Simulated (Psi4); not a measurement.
# C2H5Br (bromoethane): r2SCAN/6-31G(d) (spherical functions)

Aim: the vertical singlet–triplet gap of C2H5Br (bromoethane) at r2SCAN/6-31G* (spherical functions), from 2 runs. 

Program for the calculation: Psi4 1.11.

4 further runs of the same task are left out: 4 that didn't finish.

**Experimental background.**

From NIST CCCBDB, for the gas: dipole moment 2.03 D.

The results are compared with them further down.

## 1. The system as given

C2H5Br: 8 atoms, total charge 0, spin state singlet. SMILES: `CCBr`. Geometry: relaxed at PBE0-D4/def2-TZVP.

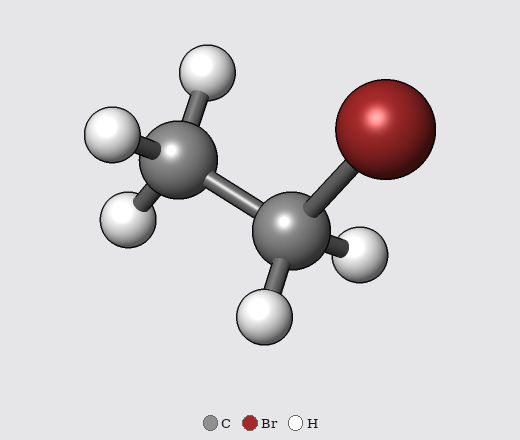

Viewed from a chosen angle; carbon grey, bromine red, hydrogen white.

## 2. Energy and forces at r2SCAN/6-31G(d) (spherical functions)

calc.dat reads:

```
memory 1.6 GB

molecule {
  0 1
  C     -0.429100     0.590100    -0.328800
  C      0.243000    -0.639200     0.222500
  Br     1.994500    -0.223400     0.972400
  H     -1.406200     0.316400    -0.739300
  H      0.162900     1.040400    -1.126700
  H     -0.582800     1.339300     0.449000
  H      0.428800    -1.390300    -0.542500
  H     -0.318900    -1.090600     1.037600
  symmetry c1
  no_reorient
  no_com
}

set {
  basis                6-31G*
  puream               true
  e_convergence        1e-09
  d_convergence        1e-08
  scf_type             pk
  dft_radial_points    99
  dft_spherical_points 590
}

e, wfn = gradient("r2scan", return_wfn=True)
oeprop(wfn, "QUADRUPOLE", "DIPOLE", "WIBERG_LOWDIN_INDICES")
print_variables()
```

The run is started by

```console
psi4 calc.dat calc.out -n 1
```

calc.out, shortened:

```text
[...]
  Running in c1 symmetry.
[...]
  Nuclear repulsion =  164.590838582925386
[...]
  Multiplicity = 1
[...]
  Nalpha       = 26
  Nbeta        = 26
[...]
    Number of basis functions: 70
[...]
   @RKS iter   1: -2652.52283848072966   -1.34185e+00   2.25940e-02 DIIS/ADIIS
[...]
   @RKS iter  11: -2652.99321608406217   -1.50067e-11   7.01782e-09 DIIS
[...]
    Orbital Energies [Eh]
    ---------------------
    Doubly Occupied:
       1A   -482.172929     2A    -62.293740     3A    -56.078703
       4A    -56.075140     5A    -56.075125     6A    -10.099688
       7A    -10.047165     8A     -8.629852     9A     -6.436389
      10A     -6.422884    11A     -6.422793    12A     -2.513161
      13A     -2.509619    14A     -2.509544    15A     -2.499666
      16A     -2.499666    17A     -0.787100    18A     -0.696182
      19A     -0.587849    20A     -0.444551    21A     -0.417026
      22A     -0.377626    23A     -0.344537    24A     -0.330117
      25A     -0.249284    26A     -0.247881
[...]
  @RKS Final Energy: -2652.99321608406217
   => Energetics <=
    Nuclear Repulsion Energy =            164.5908385829253859
    One-Electron Energy =               -4015.1045413356487188
    Two-Electron Energy =                1301.4858749918701051
    DFT Exchange-Correlation Energy =    -103.9653883232091260
    Empirical Dispersion Energy =           0.0000000000000000
    VV10 Nonlocal Energy =                  0.0000000000000000
    Total Energy =                      -2652.9932160840621691
[...]
  -Total Gradient:
     Atom            X                  Y                   Z
    ------   -----------------  -----------------  -----------------
       1        0.000821966247    -0.001934664600     0.000741133189
       2        0.003374192002     0.002790501309     0.001086200928
       3       -0.007366641351    -0.001902152368    -0.003127081807
       4        0.002533012452     0.000942074795     0.001019196407
       5       -0.001498440144    -0.001210876698     0.002085536594
       6        0.000430136571    -0.001983442763    -0.001979429507
       7       -0.000011115840     0.002089686326     0.002229517301
       8        0.001970618319     0.001292140727    -0.001950809939
[...]
 Multipole Moments:
 ------------------------------------------------------------------------------------
     Multipole            Electronic (a.u.)      Nuclear  (a.u.)        Total (a.u.)
 ------------------------------------------------------------------------------------
 L = 1.  Multiply by 2.5417464519 to convert [e a0] to [Debye]
 Dipole X            :       -127.3855556          126.5638403           -0.8217153
 Dipole Y            :         14.8121169          -14.9258128           -0.1136959
 Dipole Z            :        -61.7348103           61.3675331           -0.3672772
 Magnitude           :                                                    0.9072129
 L = 2.  Multiply by 1.3450342976 to convert [e a0^2] to [Debye ang]
 Quadrupole XX       :       -537.9698111          511.8024078          -26.1674032
 Quadrupole XY       :         69.6072772          -69.1021522            0.5051250
[...]
```

Run time: 20 s. Hardware: 1 thread of AMD EPYC 9R45 (Zen 5), shared host; peak memory 1.1 GiB.

## 3. The triplet: a single-point energy at U-r2SCAN/6-31G(d) (spherical functions)

job.py reads:

```python
import psi4

psi4.set_memory(1600000000)
psi4.set_num_threads(1)
psi4.core.set_output_file('output.dat', False)

m = psi4.geometry("""
0 3
C
C 1 1.505599
Br 2 1.950126 1 111.57076
H 1 1.094599 2 109.36859 3 179.99616
H 1 1.090816 4 108.26178 2 121.38375
H 1 1.090824 5 108.33127 4 -117.19082
H 2 1.088071 1 112.48287 5 -57.6582
H 2 1.088063 7 109.17767 1 125.60797
units angstrom
symmetry c1
no_reorient
no_com
""")

psi4.set_options({
    'reference': 'uks',
    'puream': True,
    'e_convergence': 1e-09,
    'd_convergence': 1e-08,
    'scf_type': 'pk',
    'dft_radial_points': 99,
    'dft_spherical_points': 590,
    'maxiter': 200,
})

result, w = psi4.energy('r2scan/6-31G*', molecule=m, return_wfn=True)
psi4.oeprop(w, 'MULLIKEN_CHARGES', 'WIBERG_LOWDIN_INDICES', 'QUADRUPOLE')
print('E =', round(result, 9))
for k, v in sorted(psi4.core.scalar_variables().items()):
    print(f'{k:45s} {v:18.10f}')
```

The run is started by

```console
python job.py
```

output.dat, shortened:

```text
[...]
  Running in c1 symmetry.
[...]
  Nuclear repulsion =  164.590843058370780
[...]
  Multiplicity = 3
[...]
  Nalpha       = 27
  Nbeta        = 25
[...]
    Number of basis functions: 70
[...]
   @UKS iter   1: -2652.23955821650088   -1.05857e+00   2.29606e-02 ADIIS/DIIS
[...]
   @UKS iter  18: -2652.78059535974216   -2.63753e-11   8.03080e-09 DIIS
[...]
   @S^2 Observed:                2.005469998E+00
[...]
  @UKS Final Energy: -2652.78059535974216
   => Energetics <=
    Nuclear Repulsion Energy =            164.5908430583707798
    One-Electron Energy =               -4013.7346126567736064
    Two-Electron Energy =                1300.3510943586416033
    DFT Exchange-Correlation Energy =    -103.9879201199808989
    Empirical Dispersion Energy =           0.0000000000000000
    VV10 Nonlocal Energy =                  0.0000000000000000
    Total Energy =                      -2652.7805953597421649
[...]
 Multipole Moments:
 ------------------------------------------------------------------------------------
     Multipole            Electronic (a.u.)      Nuclear  (a.u.)        Total (a.u.)
 ------------------------------------------------------------------------------------
 L = 1.  Multiply by 2.5417464519 to convert [e a0] to [Debye]
 Dipole X            :          0.0000245           -0.0000698           -0.0000453
 Dipole Y            :        -10.8622350           11.2749704            0.4127354
 Dipole Z            :          9.2871384           -9.4125283           -0.1253899
 Magnitude           :                                                    0.4313619
 L = 2.  Multiply by 1.3450342976 to convert [e a0^2] to [Debye ang]
 Quadrupole XX       :        -33.4101572           11.2021326          -22.2080246
 Quadrupole XY       :         -0.0002356           -0.0002905           -0.0005261
[...]
  Mulliken Charges: (a.u.)
   Center  Symbol    Alpha    Beta     Spin     Total
       1     C     3.23251  3.27724 -0.04474 -0.50975
       2     C     3.57409  2.95326  0.62084 -0.52735
       3    BR    18.10289 16.79132  1.31157  0.10580
       4     H     0.41922  0.40239  0.01683  0.17838
       5     H     0.42096  0.40372  0.01724  0.17532
       6     H     0.42096  0.40372  0.01724  0.17531
       7     H     0.41470  0.38415  0.03054  0.20115
       8     H     0.41467  0.38419  0.03048  0.20114
   Total alpha = 27.00000, Total beta = 25.00000, Total charge = -0.00000
[...]
```

On the terminal:

```text
E = -2652.78059536
CURRENT ENERGY                                  -2652.7805953597
CURRENT REFERENCE ENERGY                        -2652.7805953597
DD SOLVATION ENERGY                                 0.0000000000
DFT FUNCTIONAL TOTAL ENERGY                     -2652.7805953597
DFT TOTAL ENERGY                                -2652.7805953597
DFT VV10 ENERGY                                     0.0000000000
DFT XC ENERGY                                    -103.9879201200
GRID ELECTRONS ALPHA                               26.9999986261
GRID ELECTRONS BETA                                24.9999988231
GRID ELECTRONS TOTAL                               51.9999974492
NUCLEAR REPULSION ENERGY                          164.5908430584
ONE-ELECTRON ENERGY                             -4013.7346126568
PCM POLARIZATION ENERGY                             0.0000000000
PE ENERGY                                           0.0000000000
SCF ITERATION ENERGY                            -2652.7805953597
SCF ITERATIONS                                     18.0000000000
SCF TOTAL ENERGY                                -2652.7805953597
TWO-ELECTRON ENERGY                              1300.3510943586
XC GRID RADIAL POINTS                              99.0000000000
XC GRID SPHERICAL POINTS                          590.0000000000
XC GRID TOTAL POINTS                           439426.0000000000
```

Run time: 40 s. Hardware: 1 thread of AMD EPYC 9R45 (Zen 5), shared host; peak memory 1.1 GiB.

## 4. Summary of results

Level: r2SCAN/6-31G* (spherical functions).

| quantity | value |
| --- | --- |
| singlet: total energy | -2652.99322 Eh |
| singlet: dipole moment | 2.31 D |
| singlet: HOMO energy | -6.75 eV |
| singlet: LUMO energy | -0.46 eV |
| singlet: HOMO–LUMO gap | 6.28 eV |
| singlet: largest force on an atom | 0.423 eV/Å |
| triplet: total energy | -2652.78060 Eh |
| triplet: dipole moment | 1.10 D |
| triplet: HOMO energy (highest over α and β) | -1.35 eV |
| triplet: ⟨S²⟩ | 2.005 |
| vertical energy of the triplet above the singlet | 5.786 eV |

In words: At this shape the triplet lies 5.79 eV (558 kJ/mol) above the singlet. The largest force (singlet) is 0.42 eV/Å: the shape isn't a stationary point for this species at this level. At r2SCAN/6-31G*: Experiment gives 2.03 D for the dipole moment (NIST CCCBDB), so the computed value is 0.28 D (14 %) too high. Mulliken charges (triplet) run from -0.53 on C2 to +0.20 on H7; they depend strongly on the basis.
